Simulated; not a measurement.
# BFGaH₆NSi: single points with varied inputs

Aim: run BFGaH₆NSi under a spread of inputs, and see what each costs and gives.

The runs use an electronic-structure code, Gaussian basis; the settings change from run to run.

## 1. The relaxed structure

The structure was relaxed beforehand with PBE0-D4 in a triple-zeta def2 set.

SMILES `[NH2][Ga]([SiH3])[BH]F`, 11 atoms, charge 0, spin multiplicity 1.

Atoms are counted from 1 here; the program's logs count them from 0.

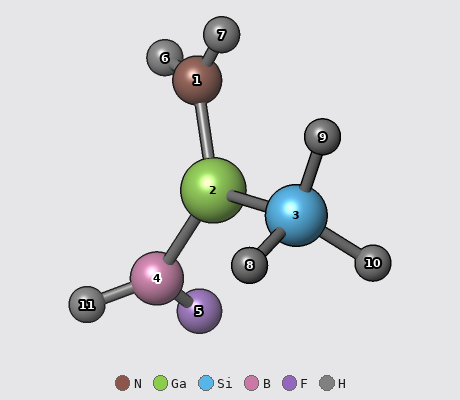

The structure; nitrogen brown, gallium green, silicon blue, boron pink, fluorine purple, hydrogen grey; atoms are numbered from 1 in the order of the file.

As a file:

```xyz
11

N     0.7487    0.9260    1.6023
Ga    0.3535    0.0510    0.0542
Si   -2.0138   -0.2929   -0.2725
B     1.9430   -0.4774   -1.2374
F     2.4708   -1.6917   -1.1803
H     1.6772    1.1529    1.9163
H     0.0513    1.2161    2.2671
H    -2.4838    0.3509   -1.5328
H    -2.8234    0.2672    0.8471
H    -2.3369   -1.7444   -0.3801
H     2.4135    0.2425   -2.0839
```

## 2. wB97M-V/ANO-RCC-VTZP

Set apart from the defaults: unrestricted orbitals, atoms shaken by 0.15 Å, finite nuclei.

The input, in.yaml:

```yaml
crystal:
  periodic: [false, false, false]
  atoms:
    - {symbol: N, position_ang: [0.754294, 0.836048, 1.879642]}
    - {symbol: Ga, position_ang: [0.506126, 0.238332, 0.167344]}
    - {symbol: Si, position_ang: [-2.025012, -0.199587, -0.394620]}
    - {symbol: B, position_ang: [1.983921, -0.843495, -1.224953]}
    - {symbol: F, position_ang: [2.479955, -1.834235, -1.244731]}
    - {symbol: H, position_ang: [1.812155, 1.239650, 2.083660]}
    - {symbol: H, position_ang: [-0.111749, 1.023168, 1.927287]}
    - {symbol: H, position_ang: [-2.377701, 0.604507, -1.526563]}
    - {symbol: H, position_ang: [-2.939731, 0.148346, 0.858762]}
    - {symbol: H, position_ang: [-2.254244, -1.567156, -0.298859]}
    - {symbol: H, position_ang: [2.388012, 0.199559, -2.074609]}
basis:
  gaussian: {orbitals: ANO-RCC-VTZP, nuclear_model: gaussian}
magnetization: {spin_polarized: true, initial_magnetization: 0}
hamiltonian: {xc: {name: wB97M-V}}
output: {forces: true}
```

Launch:

```sh
dft run in.yaml --threads 4 --pin off --events-out ev --progress --plain --max-ram 10444MiB
```

Log:

```text
Functional definition: wB97M-V
  name "wB97M-V"
  cite "Mardirossian & Head-Gordon, J. Chem. Phys. 144, 214110 (2016) doi:10.1063/1.4952647"
  cite "Becke, J. Chem. Phys. 107, 8554 (1997) doi:10.1063/1.475007"
  cite "Vydrov & Van Voorhis, J. Chem. Phys. 133, 244103 (2010) doi:10.1063/1.3521275"
  # Of w^i u^j: cxij and so on, Table III.
  parameter omega = 0.3/bohr
  parameter cx = 0.15
  parameter cx01 = 1.007
  parameter cx10 = 0.259
  parameter css00 = 0.443
  parameter css04 = -1.437
  parameter css10 = -4.535
  parameter css20 = -3.390
  parameter css43 = 4.278
  parameter cos00 = 1.000
  parameter cos10 = 1.358
  parameter cos20 = 2.924
  parameter cos21 = -8.812
  parameter cos60 = -1.390
  parameter cos61 = 9.142
  parameter b = 6.0
  parameter c = 0.01
  gx(w, u) = 1 - cx + cx01*u + cx10*w
  gss(w, u) = css00 + css04*u^4 + css10*w + css20*w^2 + css43*w^4*u^3
  gos(w, u) = cos00 + cos10*w + (cos20 + cos21*u)*w^2 + (cos60 + cos61*u)*w^6
  exchange = spin_sum(e_x_unif_sr(omega)*gx(b97_w, b97_u_x)) + cx*exact_x_sr(omega) + exact_x_lr(omega)
  correlation = spin_sum(e_c_pw_mod_same_spin*gss(b97_w, b97_u_same))
      + integral(e_c_pw_mod_opposite_spin*gos(b97_w_opposite, b97_u_opposite)) + vv10(b, c)
1900 factors; their error is unknown
465 factors; integrals over basis functions are off by at most 1.8e-5 eV
mean field evaluation 1: about -65758.4291 eV, gradient 4.6e1 eV
mean field evaluation 2: about -65751.9374 eV, gradient 6.0e1 eV
mean field evaluation 4: about -65766.1961 eV, gradient 3.1e0 eV
mean field evaluation 8: about -65766.2235 eV, gradient 1.2e-1 eV
mean field evaluation 16: about -65766.4262 eV, gradient 3.2e-4 eV
mean field -65766.42617620 eV, -2416.8715838906 hartree, gradient 4.7e-5 eV, S^2 0.000000; 0 other end points of the search recorded, 0 dependent functions left out
the calculation of the forces begins
reference -65766.42627197 eV, -2416.8715874100 hartree; 36, 36 occupied and 215, 215 virtual orbitals, 1900 factors
Total energy: -65766.42627197 eV, -2416.8715874100 hartree
Relativity: scalar
Atom 0 at     0.754294     0.836048     1.879642 Å, force    11.825925    -2.110761    -2.051487 eV/Å
Atom 1 at     0.506126     0.238332     0.167344 Å, force    -0.187133    -2.607556    -1.428903 eV/Å
Atom 2 at    -2.025012    -0.199587    -0.394620 Å, force     1.116744     2.291832     3.114939 eV/Å
Atom 3 at     1.983921    -0.843495    -1.224953 Å, force    -7.495807    19.192863     0.037323 eV/Å
Atom 4 at     2.479955    -1.834235    -1.244731 Å, force     7.484046   -15.802762    -0.359128 eV/Å
Atom 5 at     1.812155     1.239650     2.083660 Å, force    -4.916043    -0.740850    -0.041347 eV/Å
Atom 6 at    -0.111749     1.023168     1.927287 Å, force    -7.413361     3.645061     2.693343 eV/Å
Atom 7 at    -2.377701     0.604507    -1.526563 Å, force    -0.563726     0.079426    -0.878701 eV/Å
Atom 8 at    -2.939731     0.148346     0.858762 Å, force     0.790102     0.190121    -1.200680 eV/Å
Atom 9 at    -2.254244    -1.567156    -0.298859 Å, force    -0.205807    -2.066069    -0.748110 eV/Å
Atom 10 at     2.388012     0.199559    -2.074609 Å, force    -0.434941    -2.071303     0.862752 eV/Å
Dipole moment:     0.338285     0.029521    -0.097636 e Å
```

Run time: 59 s. Hardware: 4 threads of Arm Neoverse V2, shared host; peak memory 1.9 GiB.

Largest force 20.605 eV/Å, dipole 1.70 D, ⟨S²⟩ 0.000.

## 3. wPBEh/pcseg-2

Options: unrestricted orbitals.

The input, in.yaml:

```yaml
crystal:
  periodic: [false, false, false]
  atoms:
    - {symbol: N, position_ang: [0.748704, 0.926016, 1.602265]}
    - {symbol: Ga, position_ang: [0.353470, 0.050966, 0.054187]}
    - {symbol: Si, position_ang: [-2.013806, -0.292936, -0.272512]}
    - {symbol: B, position_ang: [1.942994, -0.477396, -1.237434]}
    - {symbol: F, position_ang: [2.470759, -1.691743, -1.180269]}
    - {symbol: H, position_ang: [1.677223, 1.152853, 1.916318]}
    - {symbol: H, position_ang: [0.051253, 1.216061, 2.267149]}
    - {symbol: H, position_ang: [-2.483757, 0.350858, -1.532753]}
    - {symbol: H, position_ang: [-2.823416, 0.267211, 0.847092]}
    - {symbol: H, position_ang: [-2.336886, -1.744399, -0.380133]}
    - {symbol: H, position_ang: [2.413482, 0.242511, -2.083900]}
basis:
  gaussian: {orbitals: pcseg-2}
magnetization: {spin_polarized: true, initial_magnetization: 0}
hamiltonian: {xc: {name: wPBEh}}
```

Launched as before.

Log:

```text
Functional definition: wPBEh
  name "wPBEh"
  cite "Heyd, Scuseria & Ernzerhof, J. Chem. Phys. 118, 8207 (2003) doi:10.1063/1.1564060"
  cite "Krukau, Vydrov, Izmaylov & Scuseria, J. Chem. Phys. 125, 224106 (2006) doi:10.1063/1.2404663"
  cite "Heyd & Scuseria, J. Chem. Phys. 120, 7274 (2004) doi:10.1063/1.1668634"
  cite "Ernzerhof & Perdew, J. Chem. Phys. 109, 3313 (1998) doi:10.1063/1.476928"
  cite "Perdew, Burke & Ernzerhof, Phys. Rev. Lett. 77, 3865 (1996) doi:10.1103/PhysRevLett.77.3865"
  parent pbe
  parameter a = 0.25
  parameter omega = 0.11/bohr
  exchange = wpbe_x - a*pbe_x_sr(omega) + a*exact_x_sr(omega)
  correlation = pbe_c
1496 factors; their error is unknown
107 factors; integrals over basis functions are off by at most 7.8e-7 eV
mean field evaluation 1: about -65216.3022 eV, gradient 5.2e1 eV
mean field evaluation 2: about -65176.6137 eV, gradient 9.1e1 eV
mean field evaluation 4: about -65226.1644 eV, gradient 6.6e0 eV
mean field evaluation 8: about -65226.3131 eV, gradient 2.0e-1 eV
mean field evaluation 16: about -65226.6126 eV, gradient 5.1e-4 eV
mean field -65226.61257514 eV, -2397.0337999506 hartree, gradient 4.6e-5 eV, S^2 0.000000; 0 other end points of the search recorded, 0 dependent functions left out
reference -65226.61264016 eV, -2397.0338023398 hartree; 36, 36 occupied and 215, 215 virtual orbitals, 1496 factors
Total energy: -65226.61264016 eV, -2397.0338023398 hartree
```

Wall time 9.5 s (4 threads of Arm Neoverse V2, shared host); peak memory 1 GiB.

⟨S²⟩ 0.000.

## 4. revPBE0/6-31G

Set apart from the defaults: multiplicity 3, atoms shaken by 0.08 Å, D3(BJ) with three-body dispersion.

The input, in.yaml:

```yaml
crystal:
  periodic: [false, false, false]
  atoms:
    - {symbol: N, position_ang: [0.783731, 0.960641, 1.486374]}
    - {symbol: Ga, position_ang: [0.297630, 0.042190, 0.028099]}
    - {symbol: Si, position_ang: [-2.125202, -0.282409, -0.405628]}
    - {symbol: B, position_ang: [1.956222, -0.471811, -1.244636]}
    - {symbol: F, position_ang: [2.290792, -1.700391, -1.104164]}
    - {symbol: H, position_ang: [1.547684, 1.117227, 1.953648]}
    - {symbol: H, position_ang: [-0.032296, 1.044145, 2.309709]}
    - {symbol: H, position_ang: [-2.458709, 0.400370, -1.492233]}
    - {symbol: H, position_ang: [-2.777693, 0.116734, 0.739974]}
    - {symbol: H, position_ang: [-2.515775, -1.705681, -0.317615]}
    - {symbol: H, position_ang: [2.501135, 0.179917, -2.029154]}
basis:
  gaussian: {orbitals: 6-31G}
magnetization: {spin_polarized: true, initial_magnetization: 2}
hamiltonian: {xc: {name: revPBE0}, dispersion: d3bjatm}
output: {forces: true}
```

Launched as before.

Log:

```text
Functional definition: revPBE0
  name "revPBE0"
  cite "Zhang & Yang, Phys. Rev. Lett. 80, 890 (1998) doi:10.1103/PhysRevLett.80.890"
  cite "Adamo & Barone, J. Chem. Phys. 110, 6158 (1999) doi:10.1063/1.478522"
  cite "Perdew, Burke & Ernzerhof, Phys. Rev. Lett. 77, 3865 (1996) doi:10.1103/PhysRevLett.77.3865"
  parameter a = 0.25
  parameter kappa = 1.245
  parameter beta = 0.06672455060314922
  exchange = (1 - a)*pbe_x(kappa = kappa, mu = beta*pi^2/3) + a*exact_x
  correlation = pbe_c(beta = beta)
918 factors; integrals over basis functions are off by at most 2.6e-4 eV
mean field evaluation 1: about -65206.2704 eV, gradient 4.2e1 eV
mean field evaluation 2: about -65174.2018 eV, gradient 7.7e1 eV
mean field evaluation 4: about -65213.3743 eV, gradient 7.7e0 eV
mean field evaluation 8: about -65213.8626 eV, gradient 9.8e-1 eV
mean field evaluation 16: about -65213.8738 eV, gradient 1.6e-2 eV
mean field evaluation 32: about -65213.8739 eV, gradient 3.0e-5 eV
mean field -65213.87386256 eV, -2396.5656608979 hartree, gradient 3.0e-5 eV, S^2 2.004799; 2 other end points of the search recorded, 0 dependent functions left out
the calculation of the forces begins
reference -65213.87391921 eV, -2396.5656629798 hartree; 37, 35 occupied and 44, 46 virtual orbitals, 918 factors
Total energy: -65214.29611357 eV, -2396.5811783361 hartree
Atom 0 at     0.783731     0.960641     1.486374 Å, force    -8.790061    -0.776817     0.848479 eV/Å
Atom 1 at     0.297630     0.042190     0.028099 Å, force    -0.055762     0.269717    -0.479745 eV/Å
Atom 2 at    -2.125202    -0.282409    -0.405628 Å, force     2.742471    -3.029708     1.933525 eV/Å
Atom 3 at     1.956222    -0.471811    -1.244636 Å, force    -0.957335     3.879727    -0.231998 eV/Å
Atom 4 at     2.290792    -1.700391    -1.104164 Å, force     1.055575    -5.700761     0.729690 eV/Å
Atom 5 at     1.547684     1.117227     1.953648 Å, force     6.209196     1.126168     2.600316 eV/Å
Atom 6 at    -0.032296     1.044145     2.309709 Å, force     2.356975    -0.164554    -3.032814 eV/Å
Atom 7 at    -2.458709     0.400370    -1.492233 Å, force    -1.239692     2.126808    -3.689648 eV/Å
Atom 8 at    -2.777693     0.116734     0.739974 Å, force    -1.348510     1.446281     2.403688 eV/Å
Atom 9 at    -2.515775    -1.705681    -0.317615 Å, force     0.109216    -0.593607    -0.590363 eV/Å
Atom 10 at     2.501135     0.179917    -2.029154 Å, force    -0.082073     1.416746    -0.491131 eV/Å
Dipole moment:    -0.538621     0.241068     0.406449 e Å
```

Run time: 4.2 s. Hardware: 4 threads of Arm Neoverse V2, shared host; peak memory 0.5 GiB.

Largest force 8.865 eV/Å, dipole 3.44 D, ⟨S²⟩ 2.005.

## 5. PBEsol/cc-pVTZ

Options: charge -1, multiplicity 2.

The input, in.yaml:

```yaml
crystal:
  periodic: [false, false, false]
  atoms:
    - {symbol: N, position_ang: [0.748704, 0.926016, 1.602265]}
    - {symbol: Ga, position_ang: [0.353470, 0.050966, 0.054187]}
    - {symbol: Si, position_ang: [-2.013806, -0.292936, -0.272512]}
    - {symbol: B, position_ang: [1.942994, -0.477396, -1.237434]}
    - {symbol: F, position_ang: [2.470759, -1.691743, -1.180269]}
    - {symbol: H, position_ang: [1.677223, 1.152853, 1.916318]}
    - {symbol: H, position_ang: [0.051253, 1.216061, 2.267149]}
    - {symbol: H, position_ang: [-2.483757, 0.350858, -1.532753]}
    - {symbol: H, position_ang: [-2.823416, 0.267211, 0.847092]}
    - {symbol: H, position_ang: [-2.336886, -1.744399, -0.380133]}
    - {symbol: H, position_ang: [2.413482, 0.242511, -2.083900]}
basis:
  gaussian: {orbitals: cc-pVTZ}
total_charge: -1
magnetization: {spin_polarized: true, initial_magnetization: 1}
hamiltonian: {xc: {name: PBEsol}}
output: {forces: true}
```

Same command.

Log:

```text
Functional definition: PBEsol
  name "PBEsol"
  cite "Perdew et al., Phys. Rev. Lett. 100, 136406 (2008) doi:10.1103/PhysRevLett.100.136406"
  cite "Perdew, Burke & Ernzerhof, Phys. Rev. Lett. 77, 3865 (1996) doi:10.1103/PhysRevLett.77.3865"
  parent pbesol
  exchange = pbesol_x
  correlation = pbesol_c
1531 factors; their error is unknown
mean field evaluation 1: about -65142.3559 eV, gradient 4.9e1 eV
mean field evaluation 2: about -65097.8647 eV, gradient 9.7e1 eV
mean field evaluation 4: about -65150.9194 eV, gradient 1.1e1 eV
mean field evaluation 8: about -65151.8416 eV, gradient 8.2e-1 eV
mean field evaluation 16: about -65151.7984 eV, gradient 4.1e-2 eV
mean field evaluation 32: about -65151.1982 eV, gradient 6.1e0 eV
mean field -65151.79838196 eV, -2394.2844290618 hartree, gradient 9.3e-6 eV, S^2 0.752647; 4 other end points of the search recorded, 0 dependent functions left out
the calculation of the forces begins
reference -65151.79843589 eV, -2394.2844310438 hartree; 37, 36 occupied and 214, 215 virtual orbitals, 1531 factors
Total energy: -65151.79843589 eV, -2394.2844310438 hartree
Atom 0 at     0.748704     0.926016     1.602265 Å, force    -0.381285     0.319482     0.252877 eV/Å
Atom 1 at     0.353470     0.050966     0.054187 Å, force     0.727822    -0.676169    -1.246628 eV/Å
Atom 2 at    -2.013806    -0.292936    -0.272512 Å, force     1.004518     0.070023     0.417051 eV/Å
Atom 3 at     1.942994    -0.477396    -1.237434 Å, force    -1.143017     1.824860     0.672563 eV/Å
Atom 4 at     2.470759    -1.691743    -1.180269 Å, force     0.669596    -2.202006    -0.210979 eV/Å
Atom 5 at     1.677223     1.152853     1.916318 Å, force     0.554842     0.046057     0.027276 eV/Å
Atom 6 at     0.051253     1.216061     2.267149 Å, force    -0.417736     0.302087     0.443293 eV/Å
Atom 7 at    -2.483757     0.350858    -1.532753 Å, force    -0.337563     0.118396    -0.247477 eV/Å
Atom 8 at    -2.823416     0.267211     0.847092 Å, force    -0.613265     0.131521     0.211995 eV/Å
Atom 9 at    -2.336886    -1.744399    -0.380133 Å, force    -0.292352    -0.350947    -0.109755 eV/Å
Atom 10 at     2.413482     0.242511    -2.083900 Å, force     0.228441     0.416694    -0.210215 eV/Å
Dipole moment:    -0.274539     0.210799     0.527307 e Å
```

Run time: 11 s. Hardware: 4 threads of Arm Neoverse V2, shared host; peak memory 0.5 GiB.

Largest force 2.311 eV/Å, ⟨S²⟩ 0.753.

## 6. B3LYP5/cc-pVTZ-DK

Set apart from the defaults: high accuracy, the search for lower states set to light.

Edit in.yaml of step 5 so:

```diff
@@ -15,6 +15,6 @@
 basis:
-  gaussian: {orbitals: cc-pVTZ}
-total_charge: -1
-magnetization: {spin_polarized: true, initial_magnetization: 1}
-hamiltonian: {xc: {name: PBEsol}}
+  gaussian: {orbitals: cc-pVTZ-DK}
+hamiltonian: {xc: {name: B3LYP5}}
+accuracy: high
+scf: {lower_state_search: light}
 output: {forces: true}
```

Same command.

Log:

```text
Functional definition: B3LYP5
  name "B3LYP5"
  cite "Stephens, Devlin, Chabalowski & Frisch, J. Phys. Chem. 98, 11623 (1994) doi:10.1021/j100096a001"
  cite "Becke, Phys. Rev. A 38, 3098 (1988) doi:10.1103/PhysRevA.38.3098"
  cite "Lee, Yang & Parr, Phys. Rev. B 37, 785 (1988) doi:10.1103/PhysRevB.37.785"
  cite "Vosko, Wilk & Nusair, Can. J. Phys. 58, 1200 (1980) doi:10.1139/p80-159"
  parameter a0 = 0.2
  parameter ax = 0.72
  parameter ac = 0.81
  exchange = (1 - a0 - ax)*slater_x + ax*b88_x + a0*exact_x
  correlation = (1 - ac)*vwn5_c + ac*lyp_c
4396 factors; integrals over basis functions are off by at most 2.5e-8 eV
mean field evaluation 1: about -65762.4156 eV, gradient 7.5e1 eV
mean field evaluation 2: about -65721.8256 eV, gradient 1.3e2 eV
mean field evaluation 4: about -65772.3449 eV, gradient 1.0e1 eV
mean field evaluation 8: about -65772.5748 eV, gradient 1.4e0 eV
mean field evaluation 16: about -65772.5782 eV, gradient 3.1e-4 eV
mean field -65772.57821643 eV, -2417.0976671991 hartree, gradient 3.5e-8 eV, S^2 0.000000; 0 other end points of the search recorded, 0 dependent functions left out
the calculation of the forces begins
reference -65772.57826813 eV, -2417.0976690988 hartree; 36, 36 occupied and 215, 215 virtual orbitals, 4396 factors
Total energy: -65772.57826813 eV, -2417.0976690988 hartree
Relativity: scalar
Atom 0 at     0.748704     0.926016     1.602265 Å, force     0.006539     0.030600     0.050436 eV/Å
Atom 1 at     0.353470     0.050966     0.054187 Å, force     0.056743    -0.063452    -0.133094 eV/Å
Atom 2 at    -2.013806    -0.292936    -0.272512 Å, force    -0.104079    -0.010815    -0.003620 eV/Å
Atom 3 at     1.942994    -0.477396    -1.237434 Å, force     0.044643     0.175765    -0.086028 eV/Å
Atom 4 at     2.470759    -1.691743    -1.180269 Å, force     0.025794    -0.099452     0.011705 eV/Å
Atom 5 at     1.677223     1.152853     1.916318 Å, force     0.031947     0.016077     0.025174 eV/Å
Atom 6 at     0.051253     1.216061     2.267149 Å, force    -0.007002     0.018344     0.039485 eV/Å
Atom 7 at    -2.483757     0.350858    -1.532753 Å, force     0.006257    -0.015124     0.026022 eV/Å
Atom 8 at    -2.823416     0.267211     0.847092 Å, force     0.006701    -0.013925    -0.026176 eV/Å
Atom 9 at    -2.336886    -1.744399    -0.380133 Å, force     0.002290     0.030571     0.000611 eV/Å
Atom 10 at     2.413482     0.242511    -2.083900 Å, force    -0.069832    -0.068588     0.095483 eV/Å
Dipole moment:     0.141664     0.210014     0.168750 e Å
```

It took 26 s on 4 threads of Arm Neoverse V2, shared host; peak memory 1.8 GiB.

Largest force 0.201 eV/Å, dipole 1.46 D.

## 7. HF/def2-mTZVPP

Edit in.yaml of step 6 so:

```diff
@@ -15,6 +15,4 @@
 basis:
-  gaussian: {orbitals: cc-pVTZ-DK}
-hamiltonian: {xc: {name: B3LYP5}}
-accuracy: high
-scf: {lower_state_search: light}
+  gaussian: {orbitals: def2-mTZVPP}
+hamiltonian: {xc: {name: HF}}
 output: {forces: true}
```

The command is unchanged.

Log:

```text
Functional definition: HF
  name "HF"
  cite "Fock, Z. Phys. 61, 126 (1930) doi:10.1007/BF01340294"
  parent pbe
  exchange = exact_x
  correlation = 0
1473 factors; integrals over basis functions are off by at most 8.6e-4 eV
mean field evaluation 1: about -65150.1530 eV, gradient 4.2e1 eV
mean field evaluation 2: about -65150.1706 eV, gradient 4.2e1 eV
mean field evaluation 4: about -65154.1936 eV, gradient 3.6e0 eV
mean field evaluation 8: about -65154.2608 eV, gradient 3.8e-1 eV
mean field -65154.26131804 eV, -2394.3749402933 hartree, gradient 2.0e-5 eV, S^2 0.000000; 0 other end points of the search recorded, 0 dependent functions left out
the calculation of the forces begins
reference -65154.26131804 eV, -2394.3749402933 hartree; 36, 36 occupied and 124, 124 virtual orbitals, 1473 factors
Total energy: -65154.26131804 eV, -2394.3749402933 hartree
Atom 0 at     0.748704     0.926016     1.602265 Å, force     0.212149     0.353236     0.647913 eV/Å
Atom 1 at     0.353470     0.050966     0.054187 Å, force    -0.028476     0.093881     0.190243 eV/Å
Atom 2 at    -2.013806    -0.292936    -0.272512 Å, force    -0.626229    -0.137420    -0.148790 eV/Å
Atom 3 at     1.942994    -0.477396    -1.237434 Å, force     0.491766    -0.262798    -0.446575 eV/Å
Atom 4 at     2.470759    -1.691743    -1.180269 Å, force    -0.087029     0.299849    -0.031519 eV/Å
Atom 5 at     1.677223     1.152853     1.916318 Å, force    -0.581533    -0.085462    -0.084604 eV/Å
Atom 6 at     0.051253     1.216061     2.267149 Å, force     0.494369    -0.128146    -0.322646 eV/Å
Atom 7 at    -2.483757     0.350858    -1.532753 Å, force     0.037853    -0.077379     0.157913 eV/Å
Atom 8 at    -2.823416     0.267211     0.847092 Å, force     0.119839    -0.072016    -0.148621 eV/Å
Atom 9 at    -2.336886    -1.744399    -0.380133 Å, force     0.016448     0.181695     0.016131 eV/Å
Atom 10 at     2.413482     0.242511    -2.083900 Å, force    -0.049156    -0.165440     0.170554 eV/Å
Dipole moment:     0.087110     0.237019     0.112786 e Å
```

It took 2 s on 4 threads of Arm Neoverse V2, shared host; peak memory 0.5 GiB.

Largest force 0.768 eV/Å, dipole 1.33 D.

(Part 1 of 2 ends here.)
